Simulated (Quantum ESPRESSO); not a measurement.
# Monolayer T-MgI2: surface electronic structure, part 2 of 6

Aim: the bands that angle-resolved photoemission would see on monolayer T-MgI2, and the vacuum level.

Quantum ESPRESSO 7.5; DFT, PBEsol, plane waves, ultrasoft GBRV pseudopotentials, scalar-relativistic (the session's first sound run).

So far: Set-up; Projected DOS and spectra.

## (3) Relaxation

System of this step: MgI2. The cell holds 3 atoms: 2 I and 1 Mg. Its edges and angles: a = 4.140 Å, b = 4.140 Å, c = 18.440 Å, α = 90.0°, β = 90.0°, γ = 120.0°. It derives from MgI2. How the cell was made: sheets cut from a layered crystal; 1 sheet. Regions: L1, 1 atom (1 I); L2, 1 atom (1 Mg); L3, 1 atom (1 I). Vacuum lies along c.

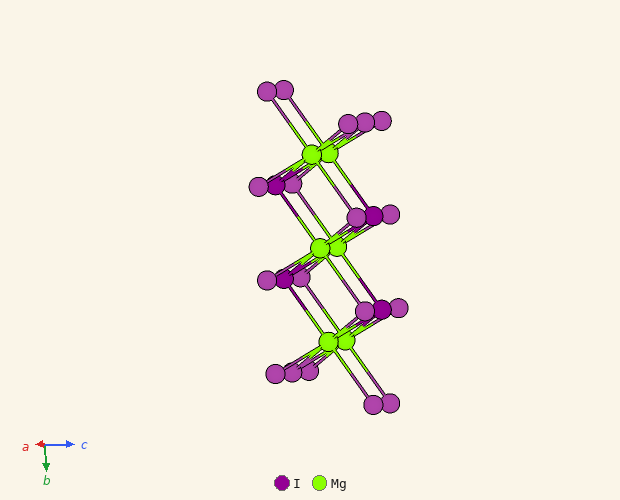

The cell of this step (iodine purple, magnesium green). 1×2×1 cells are drawn. Some periodic images of atoms are drawn too.

Levels and vacuum steps follow bond lengths, so the atoms are relaxed first. A dispersion term is on.

Input file relax.in:

```
&control
  calculation = 'relax'
  prefix = 'pes'
  outdir = './tmp'
  pseudo_dir = './pp'
  tprnfor = .true.
  nstep = 45
  forc_conv_thr = 0.00117
/
&system
  ibrav = 0
  nat = 3
  ntyp = 2
  ecutwfc = 40.0
  ecutrho = 200.0
  occupations = 'smearing'
  nbnd = 20
  smearing = 'fd'
  degauss = 0.00147
  vdw_corr = 'dft-d3'
  dftd3_version = 4
/
&electrons
  conv_thr = 1.8e-08
  mixing_beta = 0.3
  electron_maxstep = 120
  mixing_mode = 'local-TF'
/
&ions
/
ATOMIC_SPECIES
I 126.9045 i_pbesol_v1.uspp.F.UPF
Mg 24.3050 mg_pbesol_v1.4.uspp.F.UPF
CELL_PARAMETERS angstrom
 4.140000000 0.000000000 0.000000000
 -2.070000000 3.585345172 0.000000000
 0.000000000 0.000000000 18.440000000
ATOMIC_POSITIONS crystal
I 0.333333333 0.666666667 0.593275488
Mg 0.000000000 0.000000000 0.500000000
I 0.666666667 0.333333333 0.406724512
K_POINTS automatic
6 6 1 0 0 0
```

Launch:

```
OMP_NUM_THREADS=1 mpirun -n 4 pw.x -nk 4 -in relax.in > relax.out
```

Log:

```text
[banner, memory and clock lines left out]
Program PWSCF v.7.5 starts

          URL

     Message from routine setup:
     using ibrav=0 with symmetry is DISCOURAGED, use correct ibrav instead

     G-vector sticks info

     bravais-lattice index     =            0
     lattice parameter (alat)  =       7.8235  a.u.
     unit-cell volume          =    1847.0933 (a.u.)^3
     number of atoms/cell      =            3
     number of atomic types    =            2
     number of electrons       =        24.00
     number of Kohn-Sham states=           20
     kinetic-energy cutoff     =      40.0000  Ry
     charge density cutoff     =     200.0000  Ry
     scf convergence threshold =      1.8E-08
     mixing beta               =       0.3000
     number of iterations used =            8  local-TF  mixing
     energy convergence thresh.=      1.0E-04
     force convergence thresh. =      1.2E-03
     Exchange-correlation= SLA  PW   PSX  PSC
                           (   1   4  10   8   0   0   0)
     nstep                     =           45

     celldm(1)=   7.823466  celldm(2)=   0.000000  celldm(3)=   0.000000
     celldm(4)=   0.000000  celldm(5)=   0.000000  celldm(6)=   0.000000

     crystal axes: (cart. coord. in units of alat)
               a(1) = (   1.000000   0.000000   0.000000 )
               a(2) = (  -0.500000   0.866025   0.000000 )
               a(3) = (   0.000000   0.000000   4.454106 )

     reciprocal axes: (cart. coord. in units 2 pi/alat)
               b(1) = (  1.000000  0.577350 -0.000000 )
               b(2) = (  0.000000  1.154701  0.000000 )
               b(3) = (  0.000000 -0.000000  0.224512 )

     PseudoPot. # 1 for I  read from file:
     ./pp/i_pbesol_v1.uspp.F.UPF
     Pseudo is Ultrasoft + core correction, Zval =  7.0
     Generated by new atomic code, or converted to UPF format
     Using radial grid of  893 points,  6 beta functions with:
                l(1) =   0
                l(2) =   0
                l(3) =   1
                l(4) =   1
                l(5) =   2
                l(6) =   2
     Q(r) pseudized with  8 coefficients,  rinner =    1.500   1.500   1.500
                                                       1.500   1.500

     PseudoPot. # 2 for Mg read from file:
     ./pp/mg_pbesol_v1.4.uspp.F.UPF
     Pseudo is Ultrasoft, Zval = 10.0
     Generated by new atomic code, or converted to UPF format
     Using radial grid of  821 points,  7 beta functions with:
                l(1) =   0
                l(2) =   0
                l(3) =   0
                l(4) =   1
                l(5) =   1
                l(6) =   2
                l(7) =   2
     Q(r) pseudized with  8 coefficients,  rinner =    1.200   1.200   1.200
                                                       1.200   1.200

     atomic species   valence    mass     pseudopotential
     I                 7.00   126.90450     I ( 1.00)
     Mg               10.00    24.30500     Mg( 1.00)

     12 Sym. Ops., with inversion, found

   Cartesian axes

     site n.     atom                  positions (alat units)
         1        I      tau(   1) = (  -0.0000000   0.5773503   2.6425121  )
         2        Mg     tau(   2) = (   0.0000000   0.0000000   2.2270531  )
         3        I      tau(   3) = (   0.5000000   0.2886751   1.8115942  )

     DFT-D3 Dispersion Correction (3-body terms):
       Reference C6 values for interpolation:

         atom   Coordination number   C6
         Mg         0.000          1366.75
         Mg         0.963           902.54
         Mg         1.950           351.12
         I          0.000           703.93
         I          0.997           717.00

       Values used:

         atom   Coordination number  R0_AB[au]  C6      C8
         I          3.544            3.532    717.00  65856.01
         Mg         5.889            3.292    351.12  31436.69
         I          3.544            3.532    717.00  65856.01

         Molecular C6 ( Ry / a.u.^6 ) =      5164.80

     number of k points=     7  Fermi-Dirac smearing, width (Ry)=  0.0015
                       cart. coord. in units 2pi/alat
        k(    1) = (   0.0000000   0.0000000   0.0000000), wk =   0.0555556
        k(    2) = (   0.0000000   0.1924501   0.0000000), wk =   0.3333333
        k(    3) = (   0.0000000   0.3849002   0.0000000), wk =   0.3333333
        k(    4) = (   0.0000000  -0.5773503   0.0000000), wk =   0.1666667
        k(    5) = (   0.1666667   0.2886751   0.0000000), wk =   0.3333333
        k(    6) = (   0.1666667   0.4811252   0.0000000), wk =   0.6666667
        k(    7) = (   0.3333333   0.5773503   0.0000000), wk =   0.1111111

     Dense  grid:    88387 G-vectors     FFT dimensions: (  36,  36, 160)

     Smooth grid:    63213 G-vectors     FFT dimensions: (  32,  32, 144)

     Check: negative core charge=   -0.000002

     Initial potential from superposition of free atoms

     starting charge      23.6996, renormalised to      24.0000

     negative rho (up, down):  4.279E-04 0.000E+00
     Starting wfcs are   13 randomized atomic wfcs +    7 random wfcs

     per-process dynamical memory:    67.5 Mb

     Self-consistent Calculation

     iteration #  1     ecut=    40.00 Ry     beta= 0.30
     Davidson diagonalization with overlap
     ethr =  1.00E-02,  avg # of iterations =  8.1

     Threshold (ethr) on eigenvalues was too large:
     Diagonalizing with lowered threshold

     Davidson diagonalization with overlap
     ethr =  2.81E-04,  avg # of iterations =  3.1

     negative rho (up, down):  1.690E-04 0.000E+00

     total energy              =    -255.67097999 Ry
     estimated scf accuracy    <       0.06756843 Ry

     iteration #  2     ecut=    40.00 Ry     beta= 0.30
     Davidson diagonalization with overlap
     ethr =  2.82E-04,  avg # of iterations =  1.0

     negative rho (up, down):  1.900E-06 0.000E+00

     total energy              =    -255.64113972 Ry
     estimated scf accuracy    <       0.04719064 Ry

     iteration #  3     ecut=    40.00 Ry     beta= 0.30
     Davidson diagonalization with overlap
     ethr =  1.97E-04,  avg # of iterations =  3.7

     negative rho (up, down):  2.020E-08 0.000E+00

     total energy              =    -255.64727001 Ry
     estimated scf accuracy    <       0.00339944 Ry

     iteration #  4     ecut=    40.00 Ry     beta= 0.30
     Davidson diagonalization with overlap
     ethr =  1.42E-05,  avg # of iterations =  4.1

     negative rho (up, down):  1.430E-08 0.000E+00

     total energy              =    -255.64740222 Ry
     estimated scf accuracy    <       0.00045960 Ry

[...]
total energy              =    -255.64898732 Ry
     estimated scf accuracy    <          6.4E-09 Ry

     iteration #  8     ecut=    40.00 Ry     beta= 0.30
     Davidson diagonalization with overlap
     ethr =  2.65E-11,  avg # of iterations =  1.3

[...]
total energy              =    -255.64898732 Ry
     estimated scf accuracy    <          8.8E-10 Ry

     iteration #  9     ecut=    40.00 Ry     beta= 0.30
     Davidson diagonalization with overlap
     ethr =  3.68E-12,  avg # of iterations =  2.3

[...]
End of self-consistent calculation

[...]
k = 0.0000-0.5774 0.0000 (  7926 PWs)   bands (ev):

[...]
k = 0.1667 0.4811 0.0000 (  7906 PWs)   bands (ev):

[...]
k = 0.3333 0.5774 0.0000 (  7932 PWs)   bands (ev):

[...]
5.2760   5.5051   5.5051   5.7726

     the Fermi energy is    -1.7425 ev

!    total energy              =    -255.64898732 Ry
     estimated scf accuracy    <          6.6E-10 Ry
     smearing contrib. (-TS)   =       0.00000000 Ry
     internal energy E=F+TS    =    -255.64898732 Ry

     The total energy is F=E-TS. E is the sum of the following terms:
     one-electron contribution =    -544.07191476 Ry
     hartree contribution      =     270.56673725 Ry
     xc contribution           =    -112.44893178 Ry
     ewald contribution        =     130.34739981 Ry
     DFT-D3 Dispersion         =      -0.04227784 Ry

     convergence has been achieved in   9 iterations

     negative rho (up, down):  8.048E-05 0.000E+00

     Forces acting on atoms (cartesian axes, Ry/au):

     atom    1 type  1   force =     0.00000000    0.00000000   -0.00022995
     atom    2 type  2   force =     0.00000000   -0.00000000    0.00000000
     atom    3 type  1   force =    -0.00000000   -0.00000000    0.00022995

     Total force =     0.000325     Total SCF correction =     0.000045
     SCF correction compared to forces is large: reduce conv_thr to get better values
     Energy error            =      2.3E-04 Ry
     Gradient error          =      2.3E-04 Ry/Bohr

     number of scf cycles    =   6
     number of bfgs steps    =   5

     energy             old  =    -255.6487550497 Ry
     energy             new  =    -255.6489873200 Ry

     CASE: energy            _new < energy            _old

     new trust radius        =       0.0022452521 bohr
     new conv_thr            =       0.0000000002 Ry

ATOMIC_POSITIONS (crystal)
I                0.3333333330        0.6666666670        0.5897312451
Mg               0.0000000000       -0.0000000000        0.5000000000
I                0.6666666670        0.3333333330        0.4102687549

     XML data file
     NEW-OLD atomic charge density approx. for the potential

     Check: negative core charge=   -0.000002

     negative rho (up, down):  8.064E-05 0.000E+00

     per-process dynamical memory:    72.2 Mb

     Self-consistent Calculation

     iteration #  1     ecut=    40.00 Ry     beta= 0.30
     Davidson diagonalization with overlap
     ethr =  1.00E-06,  avg # of iterations =  2.0

     Threshold (ethr) on eigenvalues was too large:
     Diagonalizing with lowered threshold

     Davidson diagonalization with overlap
     ethr =  3.89E-10,  avg # of iterations =  5.0

     negative rho (up, down):  8.077E-05 0.000E+00

     total energy              =    -255.64898784 Ry
     estimated scf accuracy    <       0.00000014 Ry

     iteration #  2     ecut=    40.00 Ry     beta= 0.30
     Davidson diagonalization with overlap
     ethr =  5.93E-10,  avg # of iterations =  1.0

     negative rho (up, down):  8.122E-05 0.000E+00

     total energy              =    -255.64898781 Ry
     estimated scf accuracy    <       0.00000009 Ry

     iteration #  3     ecut=    40.00 Ry     beta= 0.30
     Davidson diagonalization with overlap
     ethr =  3.84E-10,  avg # of iterations =  1.9

     negative rho (up, down):  8.070E-05 0.000E+00

     total energy              =    -255.64898782 Ry
     estimated scf accuracy    <          3.7E-09 Ry

     iteration #  4     ecut=    40.00 Ry     beta= 0.30
     Davidson diagonalization with overlap
     ethr =  1.53E-11,  avg # of iterations =  1.4

     negative rho (up, down):  8.042E-05 0.000E+00

     total energy              =    -255.64898782 Ry
     estimated scf accuracy    <          9.8E-10 Ry

     iteration #  5     ecut=    40.00 Ry     beta= 0.30
     Davidson diagonalization with overlap
     ethr =  4.07E-12,  avg # of iterations =  2.0

     negative rho (up, down):  8.051E-05 0.000E+00

     End of self-consistent calculation

          k = 0.0000 0.0000 0.0000 (  7841 PWs)   bands (ev):

[...]
3.8363   3.8363   3.8839   5.1511

          k = 0.0000 0.1925 0.0000 (  7863 PWs)   bands (ev):

[...]
3.6381   4.2263   4.3041   4.7305

          k = 0.0000 0.3849 0.0000 (  7880 PWs)   bands (ev):

[...]
4.0746   4.6639   4.8051   5.1371

          k = 0.0000-0.5774 0.0000 (  7926 PWs)   bands (ev):

   -77.6075 -44.5626 -44.5617 -44.5609 -14.1467 -13.9888  -6.4624  -5.8291
    -4.2658  -4.0870  -3.5872  -3.3347   0.7637   2.5433   2.7366   3.7492
     4.6135   5.5158   5.5764   5.9272

          k = 0.1667 0.2887 0.0000 (  7884 PWs)   bands (ev):

   -77.6075 -44.5621 -44.5617 -44.5610 -14.4611 -14.0702  -5.8112  -5.0101
    -4.5844  -3.6964  -3.6060  -3.2822   1.9848   3.1236   3.2672   3.7858
     4.1174   4.3268   4.5097   4.6729

          k = 0.1667 0.4811 0.0000 (  7906 PWs)   bands (ev):

   -77.6075 -44.5624 -44.5619 -44.5609 -14.1623 -13.9763  -6.2129  -5.6052
    -4.7406  -4.3041  -3.7645  -3.4267   1.4786   3.1781   3.5417   3.8186
     4.3556   4.9858   5.6119   5.8417

          k = 0.3333 0.5774 0.0000 (  7932 PWs)   bands (ev):

   -77.6075 -44.5622 -44.5622 -44.5609 -14.0007 -14.0007  -6.0770  -5.3893
    -5.3893  -4.8495  -3.6424  -3.6424   1.6332   3.6079   3.6079   5.0974
     5.2793   5.5036   5.5036   5.7721

     the Fermi energy is    -1.7417 ev

!    total energy              =    -255.64898782 Ry
     estimated scf accuracy    <          1.3E-10 Ry
     smearing contrib. (-TS)   =       0.00000000 Ry
     internal energy E=F+TS    =    -255.64898782 Ry

     The total energy is F=E-TS. E is the sum of the following terms:
     one-electron contribution =    -544.23877849 Ry
     hartree contribution      =     270.65035906 Ry
     xc contribution           =    -112.44964086 Ry
     ewald contribution        =     130.43135888 Ry
     DFT-D3 Dispersion         =      -0.04228640 Ry

     convergence has been achieved in   5 iterations

     negative rho (up, down):  8.051E-05 0.000E+00

     Forces acting on atoms (cartesian axes, Ry/au):

     atom    1 type  1   force =     0.00000000    0.00000000    0.00000838
     atom    2 type  2   force =     0.00000000    0.00000000    0.00000000
     atom    3 type  1   force =     0.00000000   -0.00000000   -0.00000838

     Total force =     0.000012     Total SCF correction =     0.000004
     SCF correction compared to forces is large: reduce conv_thr to get better values
     Energy error            =      5.0E-07 Ry
     Gradient error          =      8.4E-06 Ry/Bohr

     bfgs converged in   7 scf cycles and   6 bfgs steps
     (criteria: energy <  1.0E-04 Ry, force <  1.2E-03 Ry/Bohr)

     End of BFGS Geometry Optimization

     Final energy             =    -255.6489878159 Ry

     File ./tmp/pes.bfgs deleted, as requested
Begin final coordinates

ATOMIC_POSITIONS (crystal)
I                0.3333333330        0.6666666670        0.5897312451
Mg               0.0000000000       -0.0000000000        0.5000000000
I                0.6666666670        0.3333333330        0.4102687549
End final coordinates

     XML data file, charge density, pseudopotentials, collected wavefunctions

                                        0.00s GPU  (     412 calls)
```

It took 57 s on 4 MPI ranks of Arm Neoverse V2, shared host; 3.8 min of CPU time.

The steps of the relaxation:

```
step  energy less that of the first step (eV)  largest force (eV/Å)
   1                                   0.0000                0.3137
   2                                  -0.0039                0.2841
   3                                  -0.0077                0.2514
   4                                  -0.0125                0.2021
   5                                  -0.0177                0.1252
   6                                  -0.0209                0.0059
   7                                  -0.0209                0.0002
```

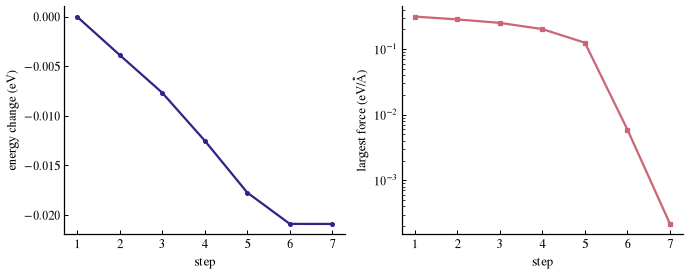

Energy and largest force along the relaxation.

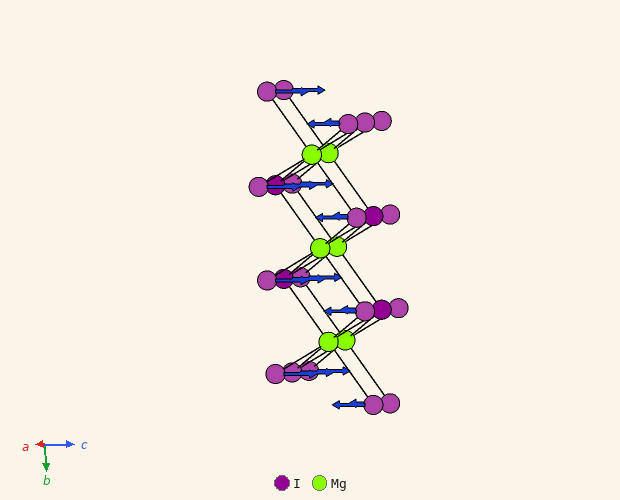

Displacements in the relaxation, exaggerated; the longest in the cell stands for 0.07 Å. 1×2×1 cells are drawn. Some periodic images of atoms are drawn too.

The atoms that moved most (Å):

```csv
atom,dx,dy,dz,length
I3,0.000,0.000,0.065,0.065
I1,0.000,0.000,-0.065,0.065
```

Final coordinates:

```
CELL_PARAMETERS angstrom
4.14000 0.00000 0.00000
-2.07000 3.58534 0.00000
0.00000 0.00000 18.44000
ATOMIC_POSITIONS crystal
I 0.33333 0.66667 0.58973
Mg 0.00000 0.00000 0.50000
I 0.66667 0.33333 0.41027
```

Numbers from this step:

* free energy: -3478.2817 eV
* Fermi energy: -1.742 eV
* gap on the k-mesh: 3.638 eV

The relaxation ends 7.0 meV an atom lower, with a largest force of 2.2e-4 eV/Å.

(Continued in part 3 of 6.)

[Logs are printed without paths, hosts, clocks, repeated set-up lines and the standing remarks that a program may print on its own settings, such as how far it seeks lower states.]

[Hosts, paths, dates, database ids (printed as entryN), source tags and the programs' standing remarks are cut or masked in the printed files.]

[Maps of the electrostatic potential energy from the unnamed code leave out the sawtooth potential of an applied field or a dipole correction, so their vacuum need not be flat; work functions include it.]
